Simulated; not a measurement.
# Li₂MnO₂: density of states by spin

Li₂MnO₂, trigonal, space group P3̄m1 (No. 164); a = 3.195 Å and c = 5.303 Å. An LDA+U calculation by the program (a plane-wave cutoff of 420 eV and 12 × 12 × 6 k-points); the density of states was taken on 18 × 18 × 8 k-points. An effective U acts on Mn d (3.9 eV). Moments: Mn 4.3 μB, on a single atom of the cell; whether another order lies lower isn't shown here. The curves are smoothed (Gaussian, σ = 0.1 eV).

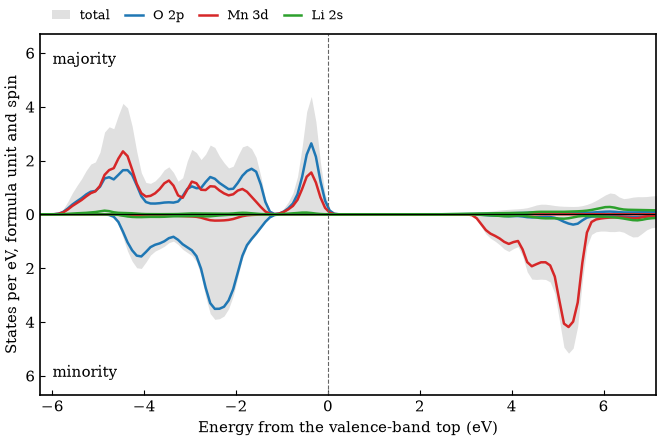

Filled majority states outnumber filled minority ones by 5.00 per formula unit: that is the net spin moment in μB. The gap is 2.5 eV wide, both spins counted. Averaged over filled and empty states, the Mn 3d states of the two spins are centred at −3.3 and 4.4 eV, an exchange splitting of 7.7 eV, to which U adds.

Measured cost: 24 s on 2 threads of Arm Neoverse V2, shared host (SCF, bands and DOS, LDA+U, spin-polarised, Li2MnO2, 5 atoms, k-mesh 12×12×6, cutoff 420 eV, dense mesh 18×18×8).
